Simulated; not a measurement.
# ClGeH6NSi: inputs that go wrong

Aim: try 3 inputs for ClGeH6NSi as typed, read how each ends, and find what has to change.

Program: an electronic-structure code, Gaussian basis. Level of theory: the settings change from run to run. These are calculated values, not measurements.

### Step 1. The relaxed structure

An earlier PBE0-D4 in a triple-zeta def2 set relaxation fixed the geometry.

SMILES `Cl[SiH2][NH][GeH3]`, 10 atoms, charge 0, spin multiplicity 1.

Atoms are counted from 1 here; the program's logs count them from 0.

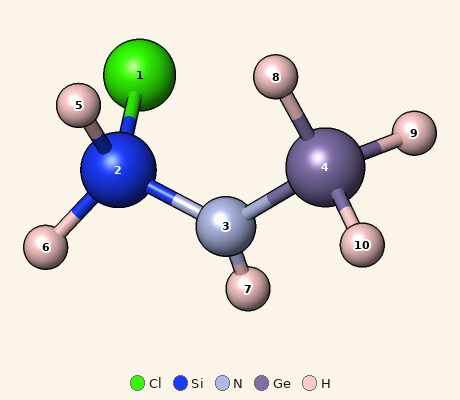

The geometry (chlorine green, silicon blue, nitrogen light blue, germanium purple, hydrogen pink); atoms are numbered from 1 in the order of the file.

### Step 2. Try 1

in.yaml

```yaml
crystal:
  periodic: [false, false, false]
  atoms:
    - {symbol: Cl, position_ang: [0.831451, 2.078252, -4.924946]}
    - {symbol: Si, position_ang: [-0.803866, 2.429548, -1.387067]}
    - {symbol: N, position_ang: [-1.280289, -0.373289, 0.110340]}
    - {symbol: Ge, position_ang: [1.152423, -2.280671, 1.734143]}
    - {symbol: H, position_ang: [0.982258, 3.962151, 0.119794]}
    - {symbol: H, position_ang: [-3.255957, 3.708572, -1.803726]}
    - {symbol: H, position_ang: [-2.854294, -1.340420, -0.370078]}
    - {symbol: H, position_ang: [3.319771, -0.454255, 2.334705]}
    - {symbol: H, position_ang: [2.076517, -4.450116, 0.032652]}
    - {symbol: H, position_ang: [-0.010786, -3.376337, 4.159662]}
basis:
  gaussian: {orbitals: def2-mTZVPP}
hamiltonian: {xc: {name: PBE0}}
```

On the command line:

```sh
$ dft run in.yaml --threads 4 --pin off --events-out ev --progress --plain --max-ram 10444MiB
```

Standard output:

```text
Functional definition: PBE0
  name "PBE0"
  cite "Adamo & Barone, J. Chem. Phys. 110, 6158 (1999) doi:10.1063/1.478522"
  cite "Perdew, Burke & Ernzerhof, Phys. Rev. Lett. 77, 3865 (1996) doi:10.1103/PhysRevLett.77.3865"
  parent pbe
  parameter a = 0.25
  parameter kappa = 0.804
  parameter beta = 0.06672455060314922
  exchange = (1 - a)*pbe_x(kappa = kappa, mu = beta*pi^2/3) + a*exact_x
  correlation = pbe_c(beta = beta)
1332 factors; integrals over basis functions are off by at most 7.5e-4 eV
mean field evaluation 1: about -78428.2144 eV, gradient 9.7e1 eV
mean field evaluation 2: about -77974.2594 eV, gradient 1.6e2 eV
mean field evaluation 4: about -78374.4411 eV, gradient 1.2e2 eV
mean field evaluation 8: about -78460.2998 eV, gradient 3.3e0 eV
mean field evaluation 16: about -78460.4484 eV, gradient 1.2e-2 eV
mean field evaluation 32: about -78460.4484 eV, gradient 9.4e-6 eV
mean field evaluation 64: about -78459.6474 eV, gradient 9.5e0 eV
mean field evaluation 96: about -78459.2257 eV, gradient 7.4e0 eV
mean field evaluation 128: about -78459.6633 eV, gradient 1.2e1 eV
mean field -78460.44835228 eV, -2883.3682945444 hartree, gradient 9.4e-6 eV, S^2 0.000000; 10 other end points of the search recorded, 0 dependent functions left out
reference -78460.44839467 eV, -2883.3682961023 hartree; 38, 38 occupied and 106, 106 virtual orbitals, 1332 factors
Total energy: -78460.44839467 eV, -2883.3682961023 hartree
```

It took 14 s on 4 threads of Arm Neoverse V1, shared host; peak memory 0.44 GiB.

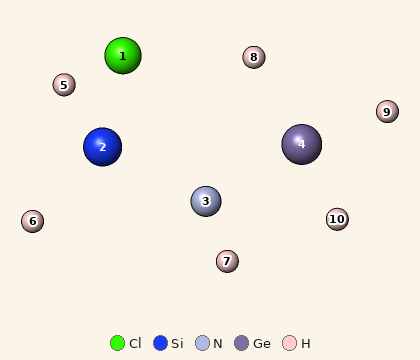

The geometry of this input.

**Diagnosis.** The run converged, but a converged run isn't a right one. The coordinates are in bohr but typed as ångström. The shortest distance is 1.91 Å (N3–H7), against 1.01 Å in the relaxed molecule. Its energy is no property of the relaxed molecule. Cure: take the coordinates from the file in ångström.

### Step 3. Try 2

in.yaml

```yaml
crystal:
  periodic: [false, false, false]
  atoms:
    - {symbol: Cl, position_ang: [0.439985, 1.099763, -2.606168]}
    - {symbol: Si, position_ang: [-0.425387, 1.285661, -0.734004]}
    - {symbol: N, position_ang: [-0.677500, -0.197536, 0.058389]}
    - {symbol: Ge, position_ang: [0.609836, -1.206878, 0.917668]}
    - {symbol: H, position_ang: [0.519788, 2.096679, 0.063392]}
    - {symbol: H, position_ang: [-1.722978, 1.962491, -0.954490]}
    - {symbol: H, position_ang: [-1.510427, -0.709319, -0.195837]}
    - {symbol: H, position_ang: [1.756746, -0.240381, 1.235472]}
    - {symbol: H, position_ang: [1.098845, -2.354899, 0.017279]}
    - {symbol: H, position_ang: [-0.005708, -1.786680, 2.201198]}
basis:
  gaussian: {orbitals: cc-pVTZ-DK, final_grid: {core_spheres: 5, valence_spheres: 4, degree: 11}}
total_charge: -1
magnetization: {spin_polarized: true, initial_magnetization: 1}
hamiltonian: {xc: {name: PBE1PBE}}
output: {forces: true}
```

Same command.

Standard output:

```text
Error: YAML parse error: error: line 18 column 19: hamiltonian.xc: no functional is named "PBE1PBE"; the names, which are not case-sensitive, are SVWN5, SPW92, PBE, PBE0, PBEsol, revPBE, revPBE0, RPBE, rPW86-PBE, HSE06, wPBEh, LC-wPBE, HISS, HF, BLYP, B3LYP, B3LYP5, BHLYP, CAM-B3LYP, r2SCAN, r2SCANh, r2SCAN0, r2SCAN50, B97, wB97, wB97X, wB97X-V, B97M-V, wB97M-V, B2PLYP, B2GP-PLYP, PBE0-DH, PBE-QIDH
  --> <input>:18:19
   |
16 | total_charge: -1
17 | magnetization: {spin_polarized: true, initial_magnetization: 1}
18 | hamiltonian: {xc: {name: PBE1PBE}}
   |                   ^ hamiltonian.xc: no functional is named "PBE1PBE"; the names, which are not case-sensitive, are SVWN5, SPW92, PBE, PBE0, PBEsol, revPBE, revPBE0, RPBE, rPW86-PBE, HSE06, wPBEh, LC-wPBE, HISS, HF, BLYP, B3LYP, B3LYP5, BHLYP, CAM-B3LYP, r2SCAN, r2SCANh, r2SCAN0, r2SCAN50, B97, wB97, wB97X, wB97X-V, B97M-V, wB97M-V, B2PLYP, B2GP-PLYP, PBE0-DH, PBE-QIDH
19 | output: {forces: true}
   |
```

It took 0.05 s on 4 threads of Arm Neoverse V1, shared host.

Diagnosis: Refused before any calculation. The method's name isn't one that the program takes here. It also asks for charge -1 and multiplicity 2, another species or state than the molecule above. Cure: name a functional that the program knows, and set charge and spin to those of the species named.

### Step 4. Try 3

in.yaml

```yaml
crystal:
  periodic: [false, false, false]
  atoms:
    - {symbol: Cl, position_ang: [0.439985, 1.099763, -2.606168]}
    - {symbol: Si, position_ang: [-0.425387, 1.285661, -0.734004]}
    - {symbol: N, position_ang: [-0.677500, -0.197536, 0.058389]}
    - {symbol: Ge, position_ang: [0.609836, -1.206878, 0.917668]}
    - {symbol: H, position_ang: [0.519788, 2.096679, 0.063392]}
    - {symbol: H, position_ang: [-1.722978, 1.962491, -0.954490]}
    - {symbol: H, position_ang: [-1.510427, -0.709319, -0.195837]}
    - {symbol: H, position_ang: [1.756746, -0.240381, 1.235472]}
    - {symbol: H, position_ang: [1.098845, -2.354899, 0.017279]}
    - {symbol: H, position_ang: [-0.005708, -1.786680, 2.201198]}
basis:
  gaussian: {orbitals: def2-TZVP}
hamiltonian: {xc: {name: CCSD(T)}, dispersion: d3bj, pseudopotentials: {relativity: none}}
```

The command is unchanged.

Standard output:

```text
Error: YAML parse error: error: line 16 column 19: hamiltonian.xc: no functional is named "CCSD(T)"; the names, which are not case-sensitive, are SVWN5, SPW92, PBE, PBE0, PBEsol, revPBE, revPBE0, RPBE, rPW86-PBE, HSE06, wPBEh, LC-wPBE, HISS, HF, BLYP, B3LYP, B3LYP5, BHLYP, CAM-B3LYP, r2SCAN, r2SCANh, r2SCAN0, r2SCAN50, B97, wB97, wB97X, wB97X-V, B97M-V, wB97M-V, B2PLYP, B2GP-PLYP, PBE0-DH, PBE-QIDH
  --> <input>:16:19
   |
14 | basis:
15 |   gaussian: {orbitals: def2-TZVP}
16 | hamiltonian: {xc: {name: CCSD(T)}, dispersion: d3bj, pseudopotentials: {relativity:…
   |                   ^ hamiltonian.xc: no functional is named "CCSD(T)"; the names, which are not case-sensitive, are SVWN5, SPW92, PBE, PBE0, PBEsol, revPBE, revPBE0, RPBE, rPW86-PBE, HSE06, wPBEh, LC-wPBE, HISS, HF, BLYP, B3LYP, B3LYP5, BHLYP, CAM-B3LYP, r2SCAN, r2SCANh, r2SCAN0, r2SCAN50, B97, wB97, wB97X, wB97X-V, B97M-V, wB97M-V, B2PLYP, B2GP-PLYP, PBE0-DH, PBE-QIDH
```

Run time: 0.05 s. Hardware: 4 threads of Arm Neoverse V1, shared host.

Diagnosis: Refused before any calculation. The method's name isn't one that the program takes here. Cure: set xc to hf, put the coupled-cluster method under correlation, and drop any dispersion key.

### Step 5. Summary

```tsv
try	level	ended	cause	time
1	PBE0/def2-mTZVPP	converged	the coordinates are in bohr but typed as ångström	14 s
2	PBE1PBE/cc-pVTZ-DK	refused	the method's name isn't one that the program takes here	0.05 s
3	CCSD(T)/def2-TZVP	refused	the method's name isn't one that the program takes here	0.05 s
```

In words: 1 converged, 2 refused. A refusal costs next to no computing time. The dangerous case is the input that converges on a wrong geometry, charge, spin, basis or grid: often only a look at the input shows it.
